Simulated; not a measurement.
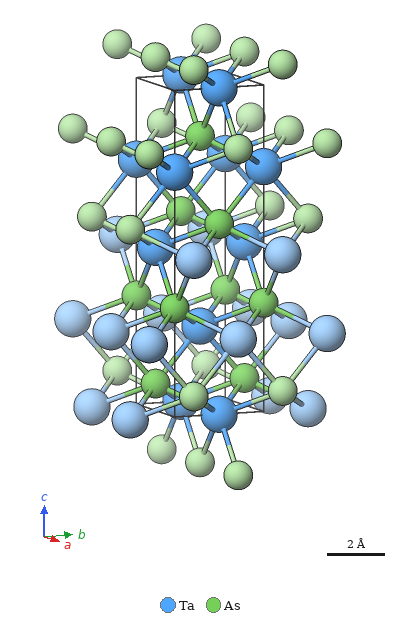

*The input geometry (ball-and-stick view of the cell 2 times as large as that of the calculation, set on its symmetry axes, seen slightly off an axis; neighbours outside the cell are drawn fainter).*

## TaAs: single-point calculation

TaAs (4 atoms in the cell), computed with DFT PBE, scalar-relativistic, plane waves, PAW; levels and slopes on a dense k mesh at the converged density, no spin polarisation.

The structure derives from a Materials Project entry.

### Input file
```yaml
crystal:
  lattice:
    - [-1.7218133622, 1.7218133622, 5.8679415361]
    - [1.7218133622, -1.7218133622, 5.8679415361]
    - [1.7218133622, 1.7218133622, -5.8679415361]
  atoms:
    - { symbol: Ta, position: [0.4999673, 0.9999673, 0.5] }
    - { symbol: Ta, position: [0.7499673, 0.7499673, 0.0] }
    - { symbol: As, position: [0.08263212, 0.58263212, 0.5] }
    - { symbol: As, position: [0.33263212, 0.33263212, 0.0] }
basis:
  ecutwfc: 420
kpoints:
  mp_grid: { grid: [16, 16, 16] }
hamiltonian:
  xc: pbe
scf:
  occupations: { method: gaussian, width: 0.05 }
output:
  forces: true
  eigenvalues: true
  eigenstates:
    nscf_kmesh: { grid: [28, 28, 28] }
    top_band: c6
    de_dk: true
    localisation: true
  stress: true
checkpoint:
  write: ck
  compress: false
  write_wavefunctions: false
  write_every: 100000
```

Launched with:
```bash
dft run input.yaml --threads 2 --pin off --max-ram 5120MiB --backend cpu --events-out ev --progress --plain --runs-dir out
```

### Log
```
basis.fft_grid_basis auto: the FFT boxes are laid along the combinations [[1, 0, 1], [0, 1, 1], [0, 0, 1]] of the cell's own vectors, 3.444, 3.444 and 6.353 Å long. The dense box has 24×24×45 points. Along the cell's own vectors, as sized, it would have 45×45×45, 3.52 times as many. Of the 8 symmetry operations that the crystal satisfies within crystal.symmetry.tolerance (time reversal apart; of a slab, those that keep its plane) the dense box along the cell's own vectors carries 8, and the one as laid loses 6 of those. basis.fft_grid_basis: typed keeps the cell's own vectors: state it where this run's energies or levels are differenced outside the engine with another run's, or held beside a run that keeps those vectors.
Engine: dft, x86_64-unknown-linux-gnu
Pseudopotentials: kind: paw
Pseudopotential: Ta, paw, valence charge 13, recommended cutoff 420 eV (normal), Ta.paw
Pseudopotential: As, paw, valence charge 15, recommended cutoff 420 eV (normal), As.paw
Functional definition: PBE
  parameter kappa = 0.804
  parameter beta = 0.06672455060314922
  exchange = pbe_x(kappa = kappa, mu = beta*pi^2/3)
  correlation = pbe_c(beta = beta)
Crystal: 4 atoms, lattice volume = 69.585 Å³
Basis set: ecut = 420 eV, 1371 PW (Γ), FFT grids on a1+a3, a2+a3, a3, exchange–correlation on 48×48×90 points (8 copies of the dense FFT grid, shifted against one another)
Bands: 34, of which v1, the nominal top of the filled ones, is band 28 counted from 1 (27 counted from 0)
Symmetry: 8 space group operations
Space group: I41md (ITA 109), of the structure as read, at distance tolerance 4.1e-5 Å
k-points: 349 of 4096 (time reversal used)
Non-local potential: Ta, projectors of the file, l = 0: 3, l = 1: 2, l = 2: 2, l = 3: 1
Non-local potential: As, projectors of the file, l = 0: 2, l = 1: 2, l = 2: 3, l = 3: 1
PAW form: soft (Blöchl's): semilocal exchange-correlation on the pseudo side does not see the compensation charge
PAW one-centre angular grid: Ta, 590 points (default); XC on 64 Gauss nodes
PAW one-centre angular grid: As, 590 points (default); XC on 64 Gauss nodes
Initial density: superposition of atomic densities (neutral atoms: chi_scale 0, normalization atom), corrected by the library's trained network
Initial wavefunctions: pseudopotential atomic-orbital guess
Functional: x = pbe(κ = 0.804, μ = 0.2195149727645171), c = pbe(β = 0.06672455060314922)
SCF iter   1: F=—  HF=-29578.953416 eV  |F-HF|=—  |Δ(HF+E_count)|=         —  Δρ=7.43e-3  dr2=3.36e-2  ethr=1.77e-3  ⟨swp⟩=5.9  Hψ=47622  notcnv=0
preconditioner: auto → Kerker (q_TF=auto, 2.631 Å⁻¹)  [metal: Δε(μ)=0.009 eV  Ē_g=7.541 eV  σ=0.050 eV  W_gap=0.10  n_scr=24 (ndim 8)  ℏωp=19.9 eV  f_vac=0.000  D(μ)=0.37/eV (n_scr^D=0)]
SCF iter   2: F=—  HF=-29578.950145 eV  |F-HF|=—  |Δ(HF+E_count)|=   3.27e-3  Δρ=4.13e-3  dr2=8.66e-3  ethr=6.01e-5  ⟨swp⟩=1.5  Hψ=14938  notcnv=0  defer=14
SCF iter   3: F=—  HF=-29578.950217 eV  |F-HF|=—  |Δ(HF+E_count)|=   7.21e-5  Δρ=9.44e-4  dr2=5.14e-4  ethr=1.55e-5  ⟨swp⟩=3.0  Hψ=20455  notcnv=0  defer=14
SCF iter   4: F=—  HF=-29578.950034 eV  |F-HF|=—  |Δ(HF+E_count)|=   1.83e-4  Δρ=3.64e-4  dr2=1.04e-4  ethr=9.17e-7  ⟨swp⟩=2.0  Hψ=20420  notcnv=0  defer=14
SCF iter   5: F=—  HF=-29578.950017 eV  |F-HF|=—  |Δ(HF+E_count)|=   1.62e-5  Δρ=8.10e-5  dr2=6.20e-6  ethr=1.85e-7  ⟨swp⟩=2.0  Hψ=13943  notcnv=0  defer=14
SCF iter   6: F=—  HF=-29578.950026 eV  |F-HF|=—  |Δ(HF+E_count)|=   8.52e-6  Δρ=1.70e-5  dr2=2.06e-7  ethr=1.11e-8  ⟨swp⟩=2.0  Hψ=14811  notcnv=0  defer=14
SCF iter   7: F=—  HF=-29578.950028 eV  |F-HF|=—  |Δ(HF+E_count)|=   2.14e-6  Δρ=3.64e-6  dr2=8.54e-9  ethr=3.67e-10  ⟨swp⟩=2.0  Hψ=14841  notcnv=0  defer=15
SCF iter   8: F=—  HF=-29578.950028 eV  |F-HF|=—  |Δ(HF+E_count)|=   4.89e-9  Δρ=7.08e-7  dr2=3.79e-10  ethr=1.53e-11  ⟨swp⟩=2.0  Hψ=14841  notcnv=0  defer=15
SCF iter   9: F=—  HF=-29578.950028 eV  |F-HF|=—  |Δ(HF+E_count)|=  1.60e-10  Δρ=1.38e-7  dr2=1.95e-11  ethr=1.00e-12  ⟨swp⟩=2.0  Hψ=14747  notcnv=0  defer=15
SCF iter  10: F=-29578.950028 eV  HF=-29578.950028 eV  |F-HF|=1.46e-11  |Δ(HF+E_count)|=  7.28e-12  Δρ=3.72e-8  dr2=1.09e-12  ethr=1.00e-12  ⟨swp⟩=9.2  Hψ=52468  notcnv=0
SCF 1 converged in 10 iterations: F = -29578.950028 eV  dr2 = 1.09e-12
  greatest PAW one-centre occupation: 0.999 electrons in one spin orbital (limit 2), on the As atom at site 3 (counted from 0), in its partial waves of l = 2
```

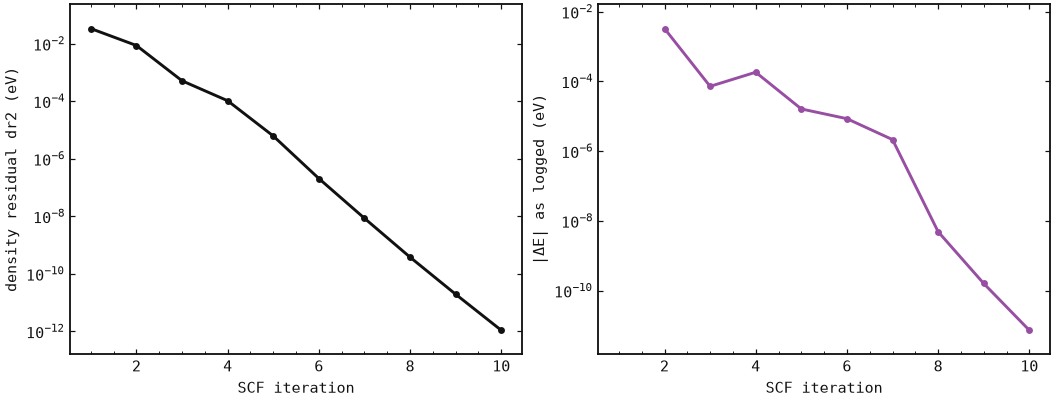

*Convergence of the self-consistent field: density residual dr2 and size of the energy change against the SCF iteration.*

The residual falls at every step.

```
NSCF: frozen V_eff on 1639 k-points
SCF converged after 10 iterations
Free energy (F): -29578.950028 eV
Harris-Foulkes:  -29578.950028 eV  (|F-HF|=1.46e-11)
Internal energy: -29578.949562 eV  (E = F + TS)
E sigma→0 (E₀):  -29578.949795 eV
Entropy (-TS):   -0.000465 eV (-0.116 meV/atom)
Fermi energy:    17.071455 eV
--- Per-component energies (eV) ---
  E_band       = -552.299153
  E_kinetic    = 943.574654
  E_local      = -4047.144329  (includes V_loc(G=0)·N_el)
  E_nonlocal   = -1311.151634
  E_hartree    = 2099.481336
  E_xc         = -598.320749
  E_vxc        = -570.896883  (∫ρ·V_xc dr)
  E_paw        = -20465.882619  (= ΣΔE_a)
  E_vpaw       = 234.356093  (= ΣTr[D̂ρ^β])
  E_aug_tail   = 0.000286  (compensation charges beyond the density's cutoff)
  E_ewald      = -6199.506507
  E_smearing   = -0.000465  (= −TS)
  E_closure    = -0.000000  (closes the sum)
  Σ components = -29578.950028   (vs F -29578.950028, Δ=0.00e0)
--- Forces (eV/Å), atoms counted from 1 ---
  atom   1  Ta     0.00000000     0.00000000     0.02305906
  atom   2  Ta    -0.00000000     0.00000000     0.02305906
  atom   3  As     0.00000000     0.00000000    -0.02305897
  atom   4  As    -0.00000000    -0.00000000    -0.02305897
  max |Σ_I F_I| component: 1.86e-7 eV/Å
--- Stress (GPa, compression-positive) ---
        2.467521       0.000000      -0.000000
        0.000000       2.467521      -0.000000
       -0.000000       0.000000       1.401182
  P = ⅓ Tr σ = 2.1121 GPa (21.121 kbar)
--- Band table (eV; the first three rows and the last of 349) ---
  k-point 0: bands = ["-51.2712", "-51.2611", "-18.7054", "-18.7054", "-18.6745", "-18.6705", "-18.6583", "-18.6574", "-18.6574", "-18.6566", "-18.6542", "-18.6455", "-17.8708", "-17.8004", "-17.8004", "-17.6775", "-17.6775", "-17.6245", "3.0495", "5.5456", "10.0757", "13.9319", "14.5814", "14.5814", "14.7084", "15.1057", "15.4182", "15.4182", "17.9815", "18.6426", "19.3839", "20.1495", "20.1495", "20.4110"]
  k-point 1: bands = ["-51.2708", "-51.2609", "-18.7071", "-18.7064", "-18.6738", "-18.6691", "-18.6637", "-18.6602", "-18.6570", "-18.6543", "-18.6511", "-18.6455", "-17.8675", "-17.8060", "-17.8044", "-17.6840", "-17.6801", "-17.6238", "3.1541", "5.5868", "10.1417", "13.6910", "14.4078", "14.5487", "14.6066", "14.9096", "15.4686", "15.6256", "17.7939", "18.4140", "19.4912", "19.8889", "20.1985", "20.6612"]
  k-point 2: bands = ["-51.2695", "-51.2602", "-18.7119", "-18.7069", "-18.6752", "-18.6688", "-18.6675", "-18.6651", "-18.6554", "-18.6536", "-18.6473", "-18.6451", "-17.8585", "-17.8203", "-17.8160", "-17.7015", "-17.6878", "-17.6225", "3.4560", "5.6931", "10.3578", "13.1520", "13.9592", "13.9880", "14.1450", "15.0922", "15.8076", "15.9472", "17.4361", "17.8430", "19.5207", "19.7621", "20.3650", "20.6676"]
  k-point 348: bands = ["-51.2662", "-51.2662", "-18.7118", "-18.7118", "-18.6695", "-18.6695", "-18.6574", "-18.6574", "-18.6535", "-18.6535", "-18.6491", "-18.6491", "-17.8151", "-17.8151", "-17.7484", "-17.7484", "-17.6645", "-17.6645", "4.0466", "4.0466", "12.4874", "12.4874", "14.1719", "14.1719", "14.2637", "14.2637", "16.1268", "16.1268", "18.2938", "18.2938", "19.3499", "19.3499", "20.1215", "20.1215"]
--- Fermi surface from the table of eigenstates, both spin states counted (twice the sheets' area in a run without spin) ---
  How far the three rows differ hints at the mesh's error and does not bound it.
  reading                E - E_F (eV)   area (Å⁻²)  resistivity times mean free path along x, y, z (Ω·m²), under one mean free path over the surface
  by tetrahedra               -0.0000        0.313  7.3876e-14  7.3876e-14  2.7811e-13
  by the states' slopes       -0.0074        1.820  1.9174e-14  1.9174e-14  1.3455e-14
  on every second point  not read: on its mesh, or on one of the eight of every second point, the electrons fill whole bands (an insulator's do; a metal wants a denser output.eigenstates.nscf_kmesh)
```

### Summary

- outcome: converged
- space group (tolerance 0.01 Å): I4₁md (109)
- electrons treated: 56
- free energy: −29578.9500 eV
- Fermi energy: 17.071 eV
- pressure: 2.11 GPa
- largest force (length of the vector): 0.023 eV/Å
- hardware: 2 threads of AMD EPYC (Zen 4), 64 GiB of memory available, shared host
- wall time: 99 s (CPU time 3.3 min)
- peak memory: 1.9 GiB

### Remarks

Spin–orbit coupling is left out, which matters for Ta.
